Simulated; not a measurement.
# The hydrogen interstitial H_i (bond centre, by O) in BaTiO3 (R3m) at charge −1, part 2 of 2

Wanted: the geometry of H_i (bond centre, by O) at charge −1 in BaTiO3 (R3m), and the states that it brings. We take a cell of 40 host atoms with 1 H put in.

Plane-wave PAW DFT, LDA; relaxation and single points of a defect supercell at fixed charge in a uniform background.

So far: The structure; Relaxation, LDA.

## Step 2: Relaxation, LDA (continued)

Level of this step: plane-wave PAW DFT, LDA; relaxation of all atoms of a defect supercell at fixed charge in a uniform background; PAW set soft_1.

Relaxation path:

| step | energy less that of the first step (eV) | largest force component (eV/Å) |
| --- | --- | --- |
| 1 | 0.0000 | 29.6237 |
| 2 | -4.5024 | 12.6515 |
| 3 | -7.1412 | 4.7699 |
| 4 | -7.7870 | 3.1433 |
| 5 | -8.3512 | 1.8031 |
| 6 | -8.8235 | 2.1077 |
| 7 | -9.3156 | 2.4979 |
| 8 | -9.7952 | 2.2866 |
| 9 | -10.0376 | 0.6807 |
| 10 | -9.9461 | 1.7611 |
| 11 | -10.0802 | 0.1275 |
| 12 | -10.0916 | 0.0504 |
| 13 | -10.0710 | 0.1526 |
| 14 | -10.0937 | 0.0432 |
| 15 | -10.0933 | 0.0312 |
| 16 | -10.0937 | 0.0422 |
| 17 | -10.0941 | 0.0115 |
| 18 | -10.0941 | 0.0114 |

Relaxation steps 10, 13, 15 were tried and not accepted.

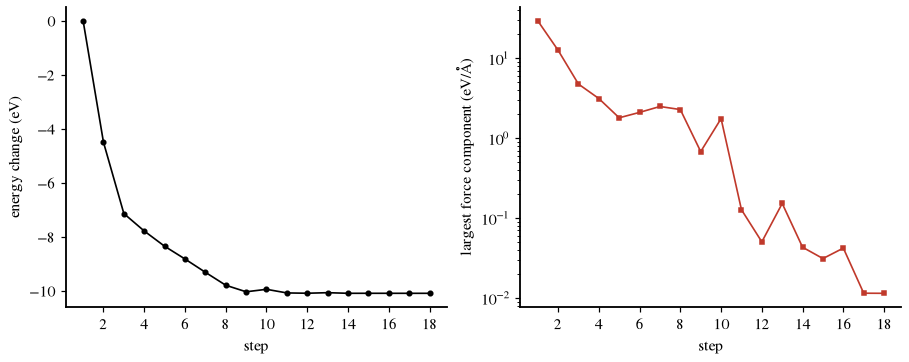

Energy and largest force along the relaxation.

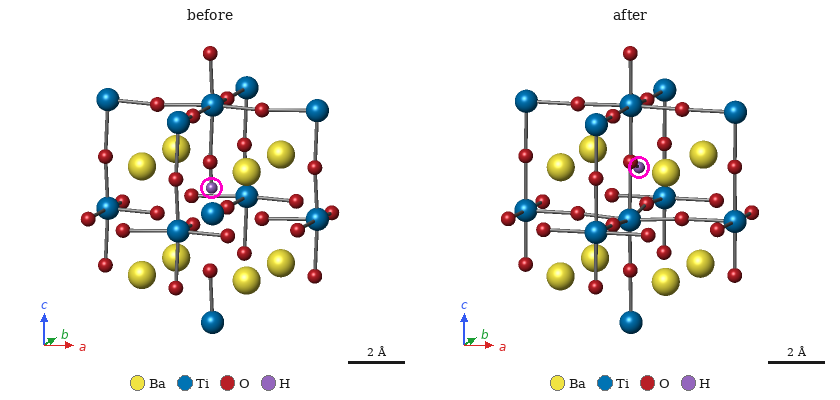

Before and after: the atoms that start within 5 Å of the centre. H41, which moves most, is ringed if it is among them.

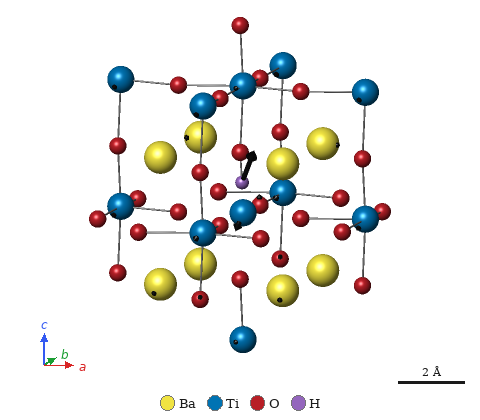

Displacements in the relaxation from the typed sites near the centre, exaggerated, the mean shift taken out; the longest in the cell stands for 1.08 Å.

The atoms that moved most (Å, from the sites as typed, ahead of the random displacement, the mean shift of all atoms taken out):

| atom | dx | dy | dz | length |
| --- | --- | --- | --- | --- |
| H41 | -0.648 | -0.114 | 0.857 | 1.081 |
| Ti32 | 0.092 | 0.085 | -0.248 | 0.278 |
| Ti22 | 0.058 | -0.031 | -0.113 | 0.131 |
| O33 | 0.024 | -0.114 | 0.054 | 0.129 |
| Ti27 | 0.035 | 0.008 | -0.118 | 0.123 |
| Ba26 | -0.094 | -0.035 | -0.072 | 0.123 |
| Ti12 | 0.030 | 0.010 | -0.118 | 0.122 |
| Ba6 | 0.063 | 0.056 | 0.065 | 0.106 |

The largest force component ends at 0.0114 eV/Å, within the tolerance of 0.02 eV/Å. The energy fell by 10.09 eV, counted from the randomly displaced start.

Neighbours of H41 at the end:

| atom | distance (Å) |
| --- | --- |
| O34 | 0.999 |
| O33 | 1.767 |
| Ti32 | 2.038 |
| Ba6 | 2.376 |
| Ba26 | 2.381 |
| O38 | 2.514 |
| Ti37 | 2.588 |
| O35 | 2.696 |
| O15 | 2.744 |

## Step 3: Single point

This run also reports how far each state near the gap is spread.

qm1.point/input.yaml reads:

```yaml
crystal:
  checkpoint: "../qm1.relax.run"
  host: checkpoint
total_charge: -1
basis:
  ecutwfc: 420
  xc_grid: 2
hamiltonian:
  xc: lda
  pseudopotentials: { kind: paw, paw: { folder: soft_1 }, xc_functional: pbe }
kpoints:
  mp_grid: { grid: [1, 1, 1], shift: [0.25, 0.25, 0.25] }
scf:
  occupations: { method: fixed }
  max_iter: 100
output:
  forces: true
  eigenvalues: true
  charged_corrections:
    epsilon: [6.34, 6.34, 6.04]
    static_epsilon: [86.5, 86.5, 48.1]
    defect_position: [0.750572, 0.750572, 0.373264]
  eigenstates: { localisation: true }
  populations: true
  band_densities: [{ bands: [v1, v1] }, { bands: [c1, c1] }]
  write_density: true
  write_potential: true
  volumetric_format: npy
checkpoint:
  write: "../qm1.point.run"
  compress: false
  write_wavefunctions: false
  write_every: 100000
```

Started as:

```
dft run input.yaml --threads 4 --pin off --max-ram 15073MiB --backend cpu --events-out ev --progress --plain --runs-dir out
```

Numbers of over 12 decimals in the logs are rounded to 6 here.

Output:

```text
[...]
crystal.checkpoint: the structure is that of <dir>, a `relax` run, at its step 18: its result, under lda at a charge of -1 e; 41 atoms read, 0 with a starting moment; no density is read with it (checkpoint.read); crystal.structure_sha256 for this input is
[...]
Crystal: 41 atoms, lattice volume = 491.293 Å³
Basis set: ecut = 420 eV, 9651 PW (Γ), exchange–correlation on 108×108×108 points (8 copies of the dense FFT grid, shifted against one another)
Bands: 202, of which v1, the nominal top of the filled ones, is band 161 counted from 1 (160 counted from 0)
Symmetry: 1 space group operations
[...]
k-points: 1
[...]
SCF iter   1: F=—  HF=-79242.551110 eV  |F-HF|=—  |Δ(HF+E_count)|=         —  Δρ=5.95e-2  dr2=2.07e1  ethr=3.10e-3  ⟨swp⟩=5.0  Hψ=639  notcnv=0  defer=36
[...]
SCF iter  19: F=-79238.388020 eV  HF=-79238.388020 eV  |F-HF|=1.36e-8  |Δ(HF+E_count)|=   6.17e-9  Δρ=2.26e-6  dr2=2.87e-8  ethr=3.11e-11  ⟨swp⟩=17.0  Hψ=1568  notcnv=0
SCF 1 converged in 19 iterations: F = -79238.388020 eV  dr2 = 2.87e-8
[...]
SCF converged after 19 iterations
Free energy (F): -79238.388020 eV
[...]
Internal energy: -79238.388020 eV  (E = F + TS)
E sigma→0 (E₀):  -79238.388020 eV
Fermi energy:    13.260866 eV
[...]
--- Forces (eV/Å), atoms counted from 1 ---
  atom   1  Ba     0.00434145     0.00450419     0.00012106
  atom   2  Ti     0.00110499     0.00074668    -0.00163591
  [... 12 atoms left out ...]
  atom  15  O     -0.00521332    -0.00005126    -0.00187319
  atom  16  Ba     0.00168949     0.00356434     0.00425991
  [... 6 atoms left out ...]
  atom  23  O     -0.00588521    -0.00155478     0.00130004
  [... 8 atoms left out ...]
  atom  32  Ti     0.00128693    -0.00103848    -0.00233365
  atom  33  O     -0.00557729    -0.00533168    -0.00483761
  atom  34  O     -0.00618452     0.00030972     0.00163266
  atom  35  O     -0.00230686     0.00193765     0.00134794
  atom  36  Ba    -0.00247628     0.00092902     0.00296598
  atom  37  Ti     0.00411127     0.01148056     0.00354568
  [... 3 atoms left out ...]
  atom  41  H      0.00550301    -0.00299978    -0.00169099
  max |Σ_I F_I| component: 2.67e-5 eV/Å
[...]
F Makov-Payne    = n/a  (the rows are of the electrons' constant alone; dft place-levels tells what screens the charge)
[...]
--- Band table (eV) ---
[...]
--- Löwdin populations: 41 sites ---
  site symbol       q [e]
     0     Ba      8.2137
     1     Ti     10.8969
  [... 12 atoms left out ...]
    14      O      6.8918
    15     Ba      8.2174
  [... 6 atoms left out ...]
    22      O      6.8595
  [... 8 atoms left out ...]
    31     Ti     10.9197
    32      O      6.9010
    33      O      6.8103
    34      O      6.8911
    35     Ba      8.2167
    36     Ti     10.9045
  [... 3 atoms left out ...]
    40      H      0.7201
  spilling = 0.009769 (of n_electrons = 322.000000)
--- Band densities, each state counted as filled ---
  window                                       electrons  max residual (eV)  cut levels
  bands: [v1, v1]                               2.000000             1.3e-9           0
  bands: [c1, c1]                               2.000000             9.8e-5           0
```

Run time: 13 s. Hardware: 4 threads of Arm Neoverse V1, shared host; peak memory 0.84 GiB.

From eigenstates.tsv, first k-point; energies on the run's zero. The participation number counts the atoms that a state is spread over, of 41; bands count from 0.

| spin | band | energy (eV) | occupation | participation | largest share on | share |
| --- | --- | --- | --- | --- | --- | --- |
| both | 155 | 10.224 | 2.00 | 18.9 | O19 | 0.14 |
| both | 156 | 10.307 | 2.00 | 16.1 | O3 | 0.09 |
| both | 157 | 10.339 | 2.00 | 21.9 | O5 | 0.07 |
| both | 158 | 10.388 | 2.00 | 16.3 | O5 | 0.10 |
| both | 159 | 10.403 | 2.00 | 15.8 | O20 | 0.09 |
| both | 160 | 13.261 | 2.00 | 14.1 | Ti37 | 0.12 |
| both | 161 | 13.300 | 0.00 | 14.1 | Ti22 | 0.11 |
| both | 162 | 13.314 | 0.00 | 14.3 | Ti32 | 0.11 |
| both | 163 | 13.394 | 0.00 | 13.0 | Ti2 | 0.12 |
| both | 164 | 13.409 | 0.00 | 13.2 | Ti2 | 0.12 |
| both | 165 | 13.423 | 0.00 | 13.1 | Ti7 | 0.12 |

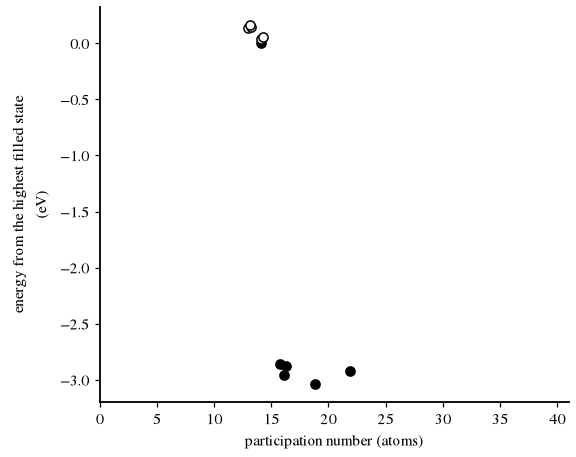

States next to the filling edge at the first k-point: energy against spread. Filled marks are occupied, open marks empty.

Under LDA at one point at (¼, ¼, ¼), the highest filled state is spread over 14 of 41 atoms, and the lowest empty one, 0.04 eV above it, is spread over 14 of 41 atoms.

Valence electrons by atom (Löwdin), nearest atoms first, with the excess over far atoms of the same element, which can also hold differences between inequivalent host sites (the log counts sites from 0):

| atom | distance from the centre (Å) | electrons | excess |
| --- | --- | --- | --- |
| O34 | 0.94 | 6.810 | -0.088 |
| H41 | 1.08 | 0.720 | - |
| Ti32 | 1.17 | 10.920 | 0.026 |
| O33 | 2.08 | 6.901 | 0.003 |
| O35 | 2.18 | 6.891 | -0.007 |
| O15 | 2.25 | 6.892 | -0.006 |
| O23 | 2.28 | 6.859 | -0.039 |
| Ba16 | 2.98 | 8.217 | 0.005 |

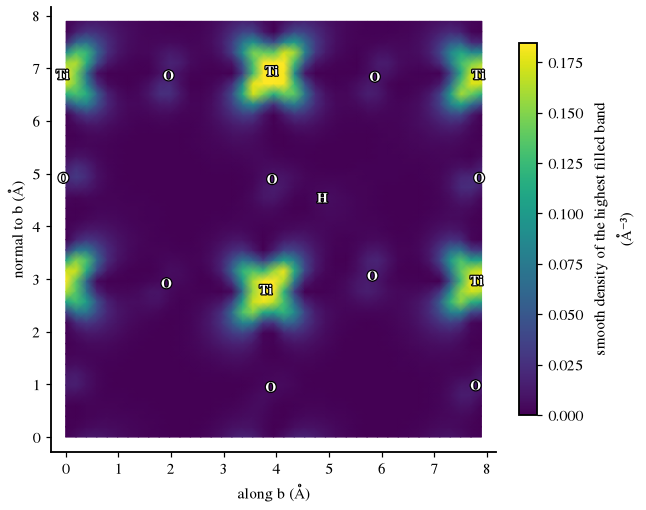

Smooth density of the highest filled band in the bc plane at fractional x = 0.751, through the centre, with atoms of Ti and O and H within 0.45 Å of it.

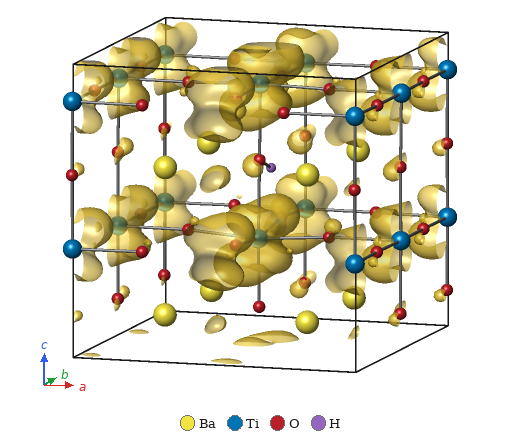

Surface of smooth density of the highest filled band = 0.0095 Å⁻³, which holds about 70 % of the integral of its size.

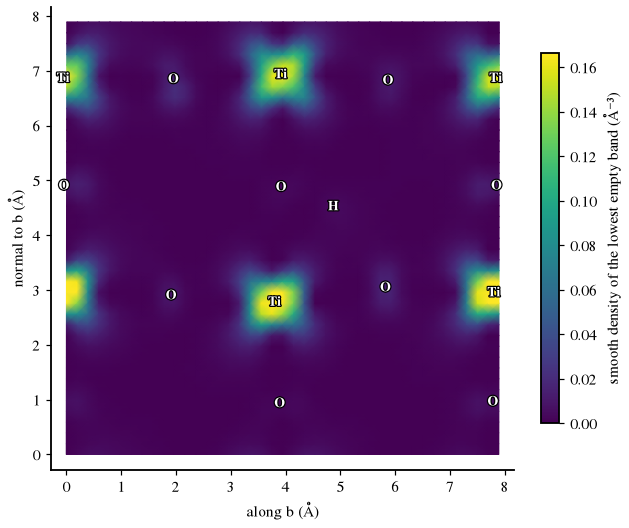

Smooth density of the lowest empty band in the bc plane at fractional x = 0.751, through the centre, with atoms of Ti and O and H within 0.45 Å of it.

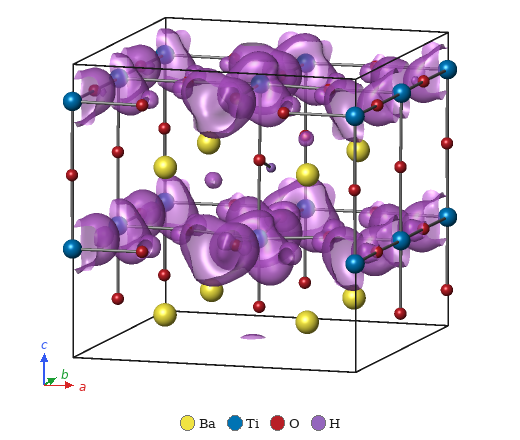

Surface of smooth density of the lowest empty band = 0.0095 Å⁻³, which holds about 70 % of the integral of its size.

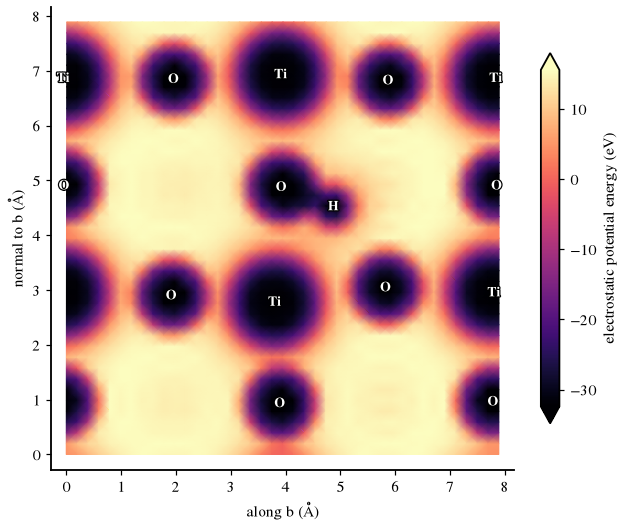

Electrostatic potential energy in the bc plane at fractional x = 0.751, through the centre, with atoms of Ti and O and H within 0.45 Å of it. With pseudopotentials it is smooth inside the atoms' cores, unlike the true potential.

## Step 4: A series in k-mesh

qm1.s0/input.yaml reads:

```yaml
crystal:
  checkpoint: "../qm1.relax.run"
  host: checkpoint
total_charge: -1
basis:
  ecutwfc: 420
  xc_grid: 2
hamiltonian:
  xc: lda
  pseudopotentials: { kind: paw, paw: { folder: soft_1 }, xc_functional: pbe }
kpoints:
  mp_grid: { grid: [1, 1, 1] }
scf:
  occupations: { method: fermi_dirac, width: 0.01 }
  max_iter: 100
output:
  forces: true
  eigenvalues: true
  charged_corrections:
    epsilon: [6.34, 6.34, 6.04]
    static_epsilon: [86.5, 86.5, 48.1]
    defect_position: [0.750572, 0.750572, 0.373264]
checkpoint:
  write: "../qm1.s0.run"
  compress: false
  write_wavefunctions: false
  write_every: 100000
```

Single points on the same structure, on Arm Neoverse V1, shared host:

| setting | threads | energy less the last (eV) | largest force (eV/Å) | SCF cycles | time | peak memory (GiB) |
| --- | --- | --- | --- | --- | --- | --- |
| 1x1x1 Gamma | 4 | 5.3002 | 0.728 | 16 | 5.4 s | 0.63 |
| 1x1x1 zone corner | 4 | -0.3696 | 0.628 | 40 | 9.4 s | 0.84 |
| 2x2x2 Gamma | 4 | -0.2267 | 0.197 | 13 | 31 s | 2.4 |
| 2x2x2 shifted | 4 | 0.4807 | 0.086 | 14 | 34 s | 2.0 |
| 3x3x3 Gamma | 4 | 0.0000 | 0.164 | 13 | 1.8 min | 2.6 |

## Step 5: Results

```
charge                                                                 : −1
total moment                                                           : none, the run has no spin polarisation
energy over the lowest state of this charge, uncorrected               : 0.05 eV
energy gained in the first finished relaxation of this state as set up : 10.09 eV, from the start as set up
largest displacement from the places given at the start                : 1.08 Å
neighbours of H41                                                      : O 1.00, O 1.77, Ti 2.04, Ba 2.38, Ba 2.38, O 2.51 Å
highest filled state at the first k-point                              : spread over 14 of 41 atoms
lowest empty state at the first k-point                                : 0.04 eV above it, spread over 14 of 41 atoms
```

In words: At charge −1 the cell relaxes by 10.09 eV from its start (a figure that depends in part on that start) in its first finished relaxation; after the last one (LDA) atoms stand up to 1.08 Å from the places given at the start; at the first k-point the highest filled state is spread over 14 of 41 atoms and the lowest empty one lies 0.04 eV above it. Another run of this charge, with another spin or start, lies 0.05 eV lower under LDA at one point at (¼, ¼, ¼), a margin that sampling or further relaxation can turn. The energy fell by 10.094 eV from the randomly displaced start; against the sites as typed, H41 ends farthest off, by 1.08 Å, once the mean shift is taken out. H41 ends 1.08 Å from where it was put, so the defect's name tells the start alone. What this leaves open: one k-point off the zone centre stands for the whole zone; the images are only 7.9 Å apart; the static dielectric constant is over ten times the electronic one, which points to a soft mode and may be far too large; LDA makes the gap too small and tends to spread out bound carriers; spin–orbit coupling, which can matter with heavy atoms, is left out.

[Logs are printed without paths, hosts, clocks, repeated set-up lines and the standing remarks that a program may print on its own settings, such as how far it seeks lower states.]

[Hosts, paths, dates, database ids (printed as entryN), source tags and the programs' standing remarks are cut or masked in the printed files.]

[A defect's name tells the site on which it was built; relaxed atoms can leave that site.]

[For some hosts the program warned that the k-mesh of the response run may be too coarse for force constants and the static dielectric constant; such warnings are not shown here.]
